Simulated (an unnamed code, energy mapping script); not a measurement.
# Spin model of NiI2 from collinear orders

How strongly do the moments of NiI2 couple under PBE+U (6 eV)? The plan is to run several orders and fit a Heisenberg model.

Calculated with the unnamed code; PBE with U = 6 eV on Ni d, ortho-atomic projectors; plane waves, U on orthogonalised atomic orbitals unless named otherwise, collinear spin, no spin–orbit coupling.

The database entry behind the starting cell differs from later determinations by our own check (an axis about 0.9 % short against later determinations), so it need not match the best structure at ambient conditions.

**1. Set-up**

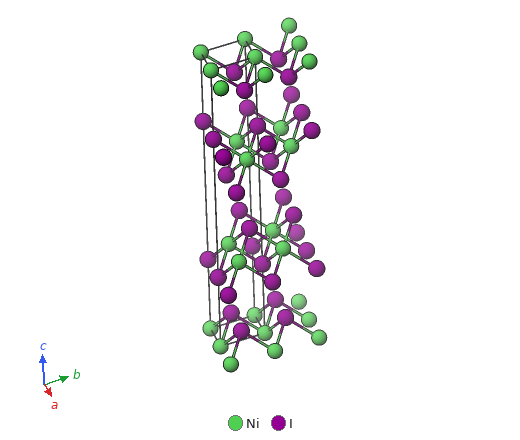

Start, viewed slightly off an axis; nickel green, iodine purple. 2×2×1 cells are drawn. This picture shows the conventional cell, with its axes. Bonds to atoms that aren't drawn are left out. Some periodic images of atoms are drawn too.

A Hubbard U penalises fractional filling of the shell. It raises the cost of virtual hops to the neighbours, so couplings that rest on such hops usually weaken.

**2. A first run with parallel moments**

One run in the crystal's own cell, under PBE with U = 5.7 eV on Ni d, ortho-atomic projectors, shows which elements keep a moment. Transition or f elements with 0.3 μB or more enter the spin model; moments induced on other atoms do not.

input.yaml reads:

```yaml
crystal:
  lattice:
    - [1.946, 1.123523624, 6.544666667]
    - [-1.946, 1.123523624, 6.544666667]
    - [0.0, -2.247047248, 6.544666667]
  atoms:
    - { symbol: Ni, position: [0.0, 0.0, 0.0], spin: 2.0 }
    - { symbol: I, position: [0.25, 0.25, 0.25] }
    - { symbol: I, position: [0.75, 0.75, 0.75] }
magnetization:
  spin_polarized: true
kpoints:
  mp_grid: { grid: [8, 8, 8] }
hamiltonian:
  xc: pbe
  hubbard:
    sites: [{ species: Ni, l: d, u_eff: 5.7 }]
    projectors: ortho-atomic
scf:
  occupations: { method: fermi_dirac, width: 0.05 }
output:
  eigenvalues: true
```

The run is started by

```sh
> dft run input.yaml --threads 4 --pin off --max-ram 8192MiB --backend cpu --events-out ev --progress --plain --runs-dir out
```

Numbers of over 12 decimals in the logs are rounded to 6 here.

Log:

```text
basis.fft_grid_basis auto: the FFT boxes are laid along the combinations [[1, 0, -1], [0, 1, -1], [0, 0, 1]] of the cell's own vectors, 3.892, 3.892 and 6.920 Å long. The dense box has 27×27×48 points. Along the cell's own vectors, as sized, it would have 48×48×48, 3.16 times as many. Of the 12 symmetry operations that the crystal satisfies within crystal.symmetry.tolerance (time reversal apart; of a slab, those that [...]
Engine: dft, aarch64-unknown-linux-gnu
Pseudopotentials: kind: paw
Pseudopotential: Ni, paw, valence charge 18, recommended cutoff 420 eV (normal), Ni.paw
Pseudopotential: I, paw, valence charge 17, recommended cutoff 420 eV (normal), I.paw
Functional definition: PBE
  parameter kappa = 0.804
  parameter beta = 0.066725
  exchange = pbe_x(kappa = kappa, mu = beta*pi^2/3)
  correlation = pbe_c(beta = beta)
Crystal: 3 atoms, lattice volume = 85.855 Å³
Basis set: ecut = 420 eV, 1713 PW (Γ), FFT grids on a1−a3, a2−a3, a3
Bands: 33, of which v1, the nominal top of the filled ones, is band 26 counted from 1 (25 counted from 0)
Symmetry: 12 space group operations
Space group: R-3m (ITA 166), of the structure as read, at distance tolerance 4.4e-5 Å
Magnetic group: BNS 166.97 (UNI 1327), of the structure as read, at distance tolerance 4.4e-5 Å
k-points: 65 of 512
Non-local potential: Ni, projectors of the file, l = 0: 3, l = 1: 2, l = 2: 3, l = 3: 1
Non-local potential: I, projectors of the file, l = 0: 2, l = 1: 2, l = 2: 2, l = 3: 2
PAW form: soft (Blöchl's): semilocal exchange-correlation on the pseudo side does not see the compensation charge
PAW one-centre angular grid: Ni, 590 points (default); XC on 64 Gauss nodes
PAW one-centre angular grid: I, 590 points (default); XC on 64 Gauss nodes
Initial density: superposition of atomic densities (chi_scale 0.1, normalization cell, long waves kept (reshape's long-wave potential 0.11 eV rms))
Starting moments: Σ|m| = 2 μB on 1 of 3 sites
Initial wavefunctions: pseudopotential atomic-orbital guess
Functional: x = pbe(κ = 0.804, μ = 0.219515), c = pbe(β = 0.066725)
SCF iter   1: F=—  HF=-20870.293361 eV  |F-HF|=—  |Δ(HF+E_count)|=         —  Δρ=2.05e-1 (↑2.77e-2 ↓2.05e-1)  dr2=4.90e1  dr2_m=6.70e0  M=0.305 μB ∫|m|=0.329 μB  β_m=0.30  ethr=3.10e-3  ⟨swp⟩=7.7  Hψ=19522  notcnv=0  defer=7
preconditioner: auto → Kerker (q_TF=auto, 2.510 Å⁻¹)  [metal: Δε(μ)=0.012 eV  Ē_g=11.774 eV  σ=0.050 eV  W_gap=0.06  n_scr=28 (ndim 8)  ℏωp=19.6 eV  f_vac=0.045  D(μ)=3.88/eV (n_scr^D=28)]
spin=Collinear: Kerker preconditioning applied to the charge; magnetization (m = ρ↑ − ρ↓) channel mixes plain (no charge-response kernel on spin).
[...]
SCF iter  20: F=—  HF=-20864.345707 eV  |F-HF|=—  |Δ(HF+E_count)|=   6.83e-7  Δρ=8.14e-6 (↑5.42e-6 ↓8.14e-6)  dr2=2.19e-7  dr2_m=5.41e-9  M=2.000 μB ∫|m|=2.047 μB  β_m=0.99  ethr=3.47e-9  ⟨swp⟩=2.0  Hψ=5436  notcnv=0  defer=165
SCF iter  21: F=-20864.345708 eV  HF=-20864.345708 eV  |F-HF|=1.28e-8  |Δ(HF+E_count)|=   2.39e-7  Δρ=5.08e-6 (↑2.22e-6 ↓5.08e-6)  dr2=3.79e-8  dr2_m=3.07e-9  M=2.000 μB ∫|m|=2.047 μB  ethr=1.92e-10  ⟨swp⟩=11.3  Hψ=18184  notcnv=0
SCF 1 converged in 21 iterations: F = -20864.345708 eV  dr2 = 3.79e-8
[...]
Symmetry: 6 space group operations
k-points: 90 of 512
[...]
Starting moments: Σ|m| = 2 μB on 1 of 3 sites; this step starts from the density that it was given
[...]
spin=Collinear: Resta preconditioning applied to the charge; magnetization (m = ρ↑ − ρ↓) channel mixes plain (no charge-response kernel on spin).
[...]
an SCF along what the orbitals of the run's state read of its open shells (or to have them read: on a GPU, or by another smearing), with 6 of the crystal's symmetry operations given up (90 k-points in place of 65), reached no lower state that the run goes on to. This is no proof of a minimum
SCF converged after 21 iterations
Magnetization: 2.0000 μB (27.0000 up, 25.0000 down)
Absolute magnetization: 2.0467 μB (∫|ρ↑−ρ↓|, with the PAW one-centre terms)
Spin contamination: 0.0035 ħ² per cell (⟨S²⟩ above its minimum at these occupations)
Per-site moments (μB) at R_I (Å): [(1.512591, 1.146591), (0.156816, 1.146591), (0.156816, 1.146591)]
Free energy (F): -20864.345708 eV
Harris-Foulkes:  -20864.345708 eV  (|F-HF|=1.28e-8)
Internal energy: -20864.345703 eV  (E = F + TS)
E sigma→0 (E₀):  -20864.345705 eV
Entropy (-TS):   -0.000005 eV (-0.002 meV/atom)
Fermi energy:    8.698516 eV
--- Per-component energies (eV) ---
  E_band       = -1175.477055
  E_kinetic    = 654.269407
  E_local      = -9003.735861  (includes V_loc(G=0)·N_el)
  E_nonlocal   = 460.780052
  E_hartree    = 4230.736131
  E_xc         = -338.106064
  E_vxc        = -362.753397  (∫ρ·V_xc dr)
  E_hubbard    = 1.211084  (on-site DFT+U / exact-exchange correction)
  E_vhub       = -21.832294  (the Hubbard potential's part of the band-sum identity)
  E_paw        = -11265.826883  (= ΣΔE_a)
  E_vpaw       = -1363.692810  (= ΣTr[D̂ρ^β])
  E_aug_tail   = 0.000497  (compensation charges beyond the density's cutoff)
  E_ewald      = -5603.674067
  E_smearing   = -0.000005  (= −TS)
  E_closure    = -0.000000  (closes the sum)
  Σ components = -20864.345708   (vs F -20864.345708, Δ=0.00e0)
--- Band table (eV; the first three rows and the last of 130) ---
  k-point 0 ↑: bands = [... 22 lower, 7.7540, 7.9245, 7.9245, 8.0459, 8.0459, 11.8799, 12.9690, 14.7548, ... 3 higher]
  k-point 1 ↑: bands = [... 22 lower, 6.9643, 7.3076, 7.6497, 7.8019, 7.9831, 12.5274, 13.5845, 14.3845, ... 3 higher]
  k-point 2 ↑: bands = [... 22 lower, 5.5394, 6.0390, 7.1387, 7.5997, 7.7648, 12.3390, 13.9411, 15.1055, ... 3 higher]
  k-point 64 ↓: bands = [... 22 lower, 6.9409, 7.8946, 7.8946, 9.8912, 9.8912, 13.3606, 13.4901, 15.1726, ... 3 higher]
Occupation matrices written to <dir>
```

Elapsed: 27 s, on 4 threads of Arm Neoverse V2, shared host; peak memory 1.4 GiB.

In the SCF lines HF is the Harris–Foulkes energy and dr2 the Hartree energy of the density residual, in eV; the loop may stop once dr2 is under the threshold and the program's other checks hold. Hψ counts applications of the Hamiltonian.

Spin moment in the sphere by atom:

```tsv
atom	spin moment in the sphere (μB)
Ni1	1.51
I2	0.16
I3	0.16
```

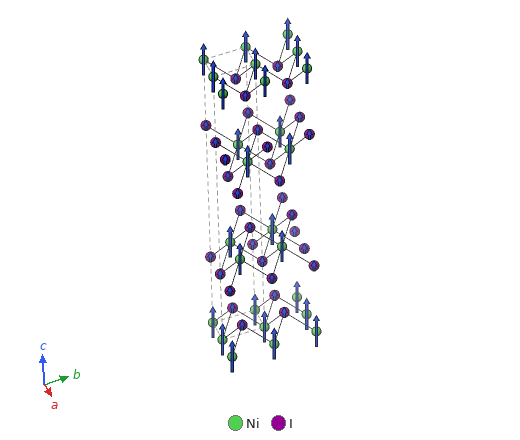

Spin moment in the sphere as arrows, the longest 1.51 μB. Up and down stand for the sign. Arrows give size and sign along the axis of quantisation, drawn up and down the page. Each arrow also spans its atom, so small moments look longer than they are. Bonds to atoms that aren't drawn are left out. 2×2×1 conventional cells are drawn. Some periodic images of atoms are drawn too.

The run ends ferromagnetic; Ni carries the moments.

**3. A run to fix the orbital filling**

A corrected shell can settle in several orbital fillings. One parallel run, with an occupation width a fifth wider than the orders use, therefore is to supply the occupation matrices. All orders start from them.

input.yaml, the sections that differ from step 2:

```yaml
kpoints:
  mp_grid: { grid: [5, 5, 5] }
hamiltonian:
  xc: pbe
  hubbard:
    sites: [{ species: Ni, l: d, u_eff: 6.0 }]
    projectors: ortho-atomic
scf:
  occupations: { method: fermi_dirac, width: 0.06 }
# crystal, magnetization, output: as in step 2
```

Log:

```text
[...]
Crystal: 3 atoms, lattice volume = 85.855 Å³
Basis set: ecut = 420 eV, 1713 PW (Γ), FFT grids on a1−a3, a2−a3, a3
Bands: 33, of which v1, the nominal top of the filled ones, is band 26 counted from 1 (25 counted from 0)
Symmetry: 12 space group operations
[...]
k-points: 19 of 125
[...]
Starting moments: Σ|m| = 2 μB on 1 of 3 sites
[...]
SCF iter   1: F=—  HF=-20870.277199 eV  |F-HF|=—  |Δ(HF+E_count)|=         —  Δρ=2.05e-1 (↑2.83e-2 ↓2.05e-1)  dr2=4.92e1  dr2_m=6.75e0  M=0.171 μB ∫|m|=0.202 μB  β_m=0.30  ethr=3.10e-3  ⟨swp⟩=7.8  Hψ=5707  notcnv=0  defer=4
[...]
SCF iter  21: F=-20864.273900 eV  HF=-20864.273900 eV  |F-HF|=5.80e-8  |Δ(HF+E_count)|=   1.93e-7  Δρ=5.32e-6 (↑2.53e-6 ↓5.32e-6)  dr2=3.34e-8  dr2_m=5.51e-9  M=2.000 μB ∫|m|=2.047 μB  ethr=1.92e-10  ⟨swp⟩=9.5  Hψ=5770  notcnv=0
SCF 1 converged in 21 iterations: F = -20864.273900 eV  dr2 = 3.34e-8
[...]
Symmetry: 6 space group operations
k-points: 23 of 125
[...]
SCF 2 converged in 4 iterations: F = -20864.273900 eV  dr2 = 3.40e-9
[...]
SCF converged after 21 iterations
Magnetization: 2.0000 μB (27.0000 up, 25.0000 down)
Absolute magnetization: 2.0468 μB (∫|ρ↑−ρ↓|, with the PAW one-centre terms)
[...]
Per-site moments (μB) at R_I (Å): [(1.527842, 1.146591), (0.152468, 1.146591), (0.152468, 1.146591)]
Free energy (F): -20864.273900 eV
[...]
Internal energy: -20864.273876 eV  (E = F + TS)
E sigma→0 (E₀):  -20864.273888 eV
Entropy (-TS):   -0.000024 eV (-0.008 meV/atom)
Fermi energy:    8.724337 eV
[...]
--- Band table (eV; the first three rows and the last of 38) ---
  k-point 0 ↑: bands = [... 22 lower, 7.7639, 7.9341, 7.9341, 8.0439, 8.0439, 11.8748, 12.9695, 14.7460, ... 3 higher]
  k-point 1 ↑: bands = [... 22 lower, 6.0789, 6.5446, 7.3515, 7.7089, 7.8631, 12.5836, 13.7973, 15.0009, ... 3 higher]
  k-point 2 ↑: bands = [... 22 lower, 4.4356, 5.4408, 6.6466, 6.9755, 7.5262, 11.6644, 13.3414, 14.8283, ... 3 higher]
  k-point 18 ↓: bands = [... 22 lower, 6.8104, 6.9751, 7.4123, 9.3969, 9.8839, 12.7891, 14.4939, 14.9817, ... 3 higher]
Occupation matrices written to <dir>
```

Run time: 7.4 s. Hardware: 4 threads; peak memory 0.69 GiB.

This step gave:

```
final state                       : ferromagnetic
electrons in the corrected shells : 8.496 e
largest moment                    : 1.528 μB
```

**4. Parallel start in cell A (6 atoms)**

The parallel order is the zero of energy for this cell and mesh.

input.yaml reads:

```yaml
crystal:
  lattice:
    - [-1.946, 3.370570872, 0.0]
    - [-5.838, -3.370570872, 0.0]
    - [1.946, 1.123523624, 6.544666667]
  atoms:
    - { symbol: Ni, position: [0.5, 0.5, 0.0], spin: 2.0 }
    - { symbol: Ni, position: [0.0, 0.0, 0.0], spin: 2.0 }
    - { symbol: I, position: [0.5, 0.75, 0.75] }
    - { symbol: I, position: [0.0, 0.25, 0.75] }
    - { symbol: I, position: [0.5, 0.25, 0.25] }
    - { symbol: I, position: [0.0, 0.75, 0.25] }
magnetization:
  spin_polarized: true
kpoints:
  mp_grid: { grid: [5, 3, 3] }
hamiltonian:
  xc: pbe
  hubbard:
    sites:
      - { species: Ni, l: d, u_eff: 6.0 }
      - { site: 0, l: d, u_eff: 6.0, starting_ns: [{ spin: up, occupation_matrix: ni1_major }, { spin: down, occupation_matrix: ni1_minor }] }
      - { site: 1, l: d, u_eff: 6.0, starting_ns: [{ spin: up, occupation_matrix: ni1_major }, { spin: down, occupation_matrix: ni1_minor }] }
    projectors: ortho-atomic
    occupation_matrices:
      ni1_major:
        matrix:
          - [0.997, 0.0, 0.0, 0.0, 0.0]
          - [0.0, 0.998, 0.0, 0.0, 0.0]
          - [0.0, 0.0, 0.998, 0.0, 0.0]
          - [0.0, 0.0, 0.0, 0.997, 0.0]
          - [0.0, 0.0, 0.0, 0.0, 0.997]
      ni1_minor:
        matrix:
          - [0.995, 0.0, 0.0, 0.0, 0.0]
          - [0.0, 0.493, 0.0, 0.0, 0.34]
          - [0.0, 0.0, 0.493, 0.34, 0.0]
          - [0.0, 0.0, 0.34, 0.764, 0.0]
          - [0.0, 0.34, 0.0, 0.0, 0.764]
scf:
  occupations: { method: fermi_dirac, width: 0.05 }
output:
  eigenvalues: true
  write_density: true
  write_potential: true
  elf: true
  volumetric_format: npy
```

Log:

```text
[...]
Crystal: 6 atoms, lattice volume = 171.709 Å³
Basis set: ecut = 420 eV, 3375 PW (Γ)
Bands: 65, of which v1, the nominal top of the filled ones, is band 52 counted from 1 (51 counted from 0)
Symmetry: 8 space group operations
[...]
k-points: 15 of 45
[...]
Starting moments: Σ|m| = 4 μB on 2 of 6 sites
[...]
SCF iter   1: F=—  HF=-41738.952714 eV  |F-HF|=—  |Δ(HF+E_count)|=         —  Δρ=1.99e-1 (↑2.79e-2 ↓1.99e-1)  dr2=9.39e1  dr2_m=1.27e1  M=0.548 μB ∫|m|=0.597 μB  β_m=0.30  ethr=3.10e-3  ⟨swp⟩=7.6  Hψ=7961  notcnv=0  defer=14
[...]
SCF iter  15: F=-41728.558367 eV  HF=-41728.558367 eV  |F-HF|=8.62e-8  |Δ(HF+E_count)|=   1.03e-7  Δρ=6.02e-6 (↑2.45e-6 ↓6.02e-6)  dr2=9.05e-8  dr2_m=7.96e-9  M=4.000 μB ∫|m|=4.093 μB  ethr=9.62e-11  ⟨swp⟩=12.1  Hψ=9620  notcnv=0
SCF 1 converged in 15 iterations: F = -41728.558367 eV  dr2 = 9.05e-8
[...]
SCF converged after 15 iterations
Magnetization: 4.0000 μB (54.0000 up, 50.0000 down)
Absolute magnetization: 4.0923 μB (∫|ρ↑−ρ↓|, with the PAW one-centre terms)
[...]
Per-site moments (μB) at R_I (Å): [(1.527535, 1.146591), (1.527535, 1.146591), (0.152228, 1.146591), (0.152228, 1.146591), (0.152228, 1.146591), (0.152228, 1.146591)]
Free energy (F): -41728.558367 eV
[...]
Internal energy: -41728.558361 eV  (E = F + TS)
E sigma→0 (E₀):  -41728.558364 eV
Entropy (-TS):   -0.000006 eV (-0.001 meV/atom)
Fermi energy:    8.717182 eV
[...]
--- Specified on-site occupations, and those of the state reported ---
  electrons in the specified blocks: 16.9920 specified, 16.9928 found
  site 0 (l=d) ↓: largest change of an orbital's occupation 0.0020; electrons 3.5090 specified, 3.5091 found; spectral distance 0.0024
[...]
site 0 (l=d) ↑: largest change of an orbital's occupation 0.0004; electrons 4.9870 specified, 4.9873 found; spectral distance 0.0003
[...]
--- Band table (eV; the first three rows and the last of 30) ---
  k-point 0 ↑: bands = [... 48 lower, 7.8791, 7.9244, 7.9324, 7.9329, 8.0424, 8.0433, 10.4359, 11.8741, ... 9 higher]
  k-point 1 ↑: bands = [... 48 lower, 6.9703, 7.6026, 7.7635, 7.7640, 8.2045, 8.2054, 11.2218, 12.9719, ... 9 higher]
  k-point 2 ↑: bands = [... 48 lower, 6.8095, 7.3732, 7.8664, 7.8668, 7.9690, 8.0633, 11.3740, 12.6193, ... 9 higher]
  k-point 14 ↓: bands = [... 48 lower, 6.9606, 6.9782, 9.5903, 9.7631, 9.7966, 9.9169, 11.2728, 11.3394, ... 9 higher]
Occupation matrices written to <dir>
```

Elapsed: 9.1 s, on 4 threads; peak memory 0.77 GiB; 35 s of CPU time.

Spin moment in the sphere by atom:

```tsv
atom	spin moment in the sphere (μB)
Ni1	1.53
Ni2	1.53
I3	0.15
I4	0.15
I5	0.15
I6	0.15
```

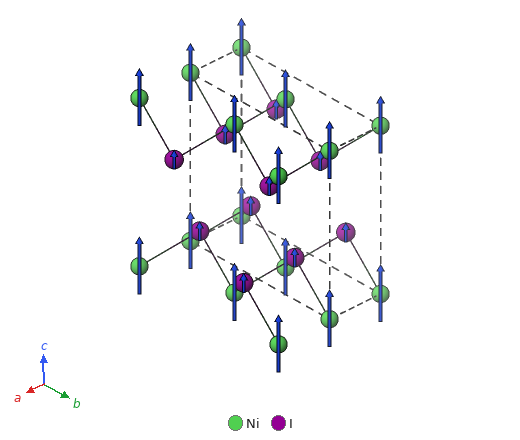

Spin moment in the sphere as arrows, the longest 1.53 μB. Up and down stand for the sign. Arrows give size and sign along the axis of quantisation, drawn up and down the page. Each arrow also spans its atom, so small moments look longer than they are. 2×1×1 cells are drawn. Some periodic images of atoms are drawn too.

The run ends ferromagnetic.

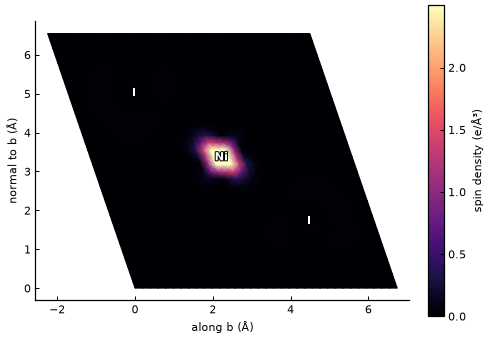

Spin density in the bc plane at fractional x = 0.000, with atoms of Ni and I within 0.2 Å of it. The map starts off the cell's origin, so that atoms lie inside it.

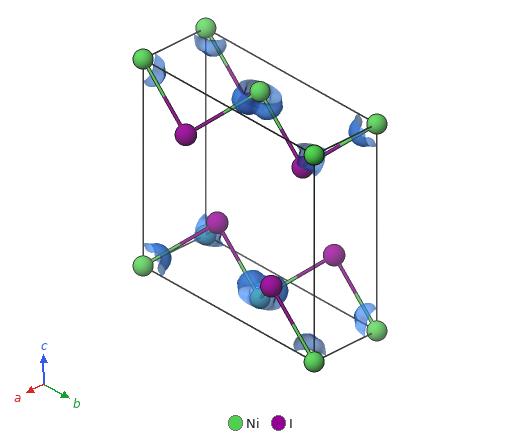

Surface of spin density = 0.077 e/Å³, which holds about 70 % of the integral of its size.

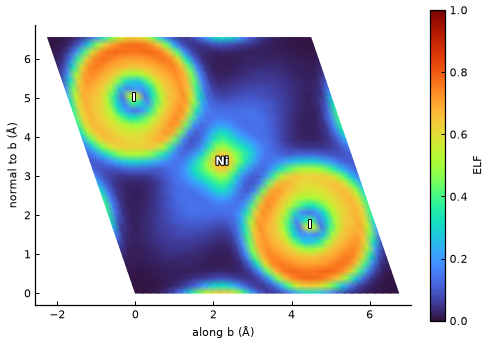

ELF in the bc plane at fractional x = 0.000, with atoms of Ni and I within 0.2 Å of it. It is the smooth field of the valence electrons, not physical close to the nuclei. The map starts off the cell's origin, so that atoms lie inside it.

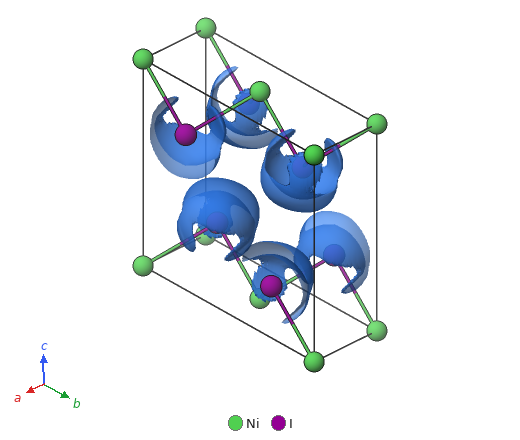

Surface of ELF = 0.71.

(Continued in part 2 of 2.)

[Logs and program files are shortened in this print: banners, set-up blocks, solver, clock and traceback lines can be left out without a mark of their own.]

[Logs are printed without paths, hosts, clocks, repeated set-up lines and the standing remarks that a program may print on its own settings, such as how far it seeks lower states.]

[Hosts, paths, dates, database ids (printed as entryN), source tags and the programs' standing remarks are cut or masked in the printed files.]

[Where a cell is said to come from a database of computed structures, the database is the Materials Project.]
